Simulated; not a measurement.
# How Be₂C expands on heating

Be₂C, cubic, space group Fm3̄m (No. 225), a = 4.359 Å. Computed with RPBE phonons from the program in the quasi-harmonic approximation.

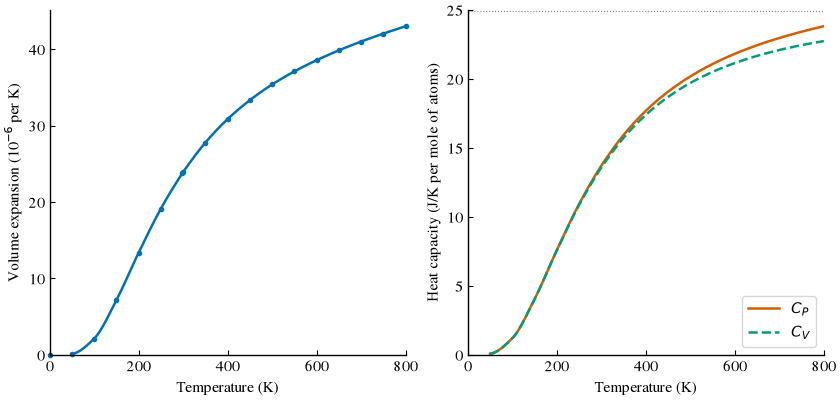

At 300 K the volume grows by 23.9 × 10⁻⁶ per kelvin, which is 8.0 × 10⁻⁶ for a length. At 800 K the heat capacity at constant pressure exceeds that at constant volume by 1.1 J/K per mole of atoms. The quasi-harmonic approximation behind this lets the phonons depend on the volume and on nothing else, which fails near melting.

Measured cost: 6.2 min on 4 threads of Arm Neoverse V2, shared host (DFPT phonons and thermal expansion, RPBE, Be2C, 3 atoms, k-mesh 12×12×12, cutoff 487.2 eV, q-mesh 4×4×4).
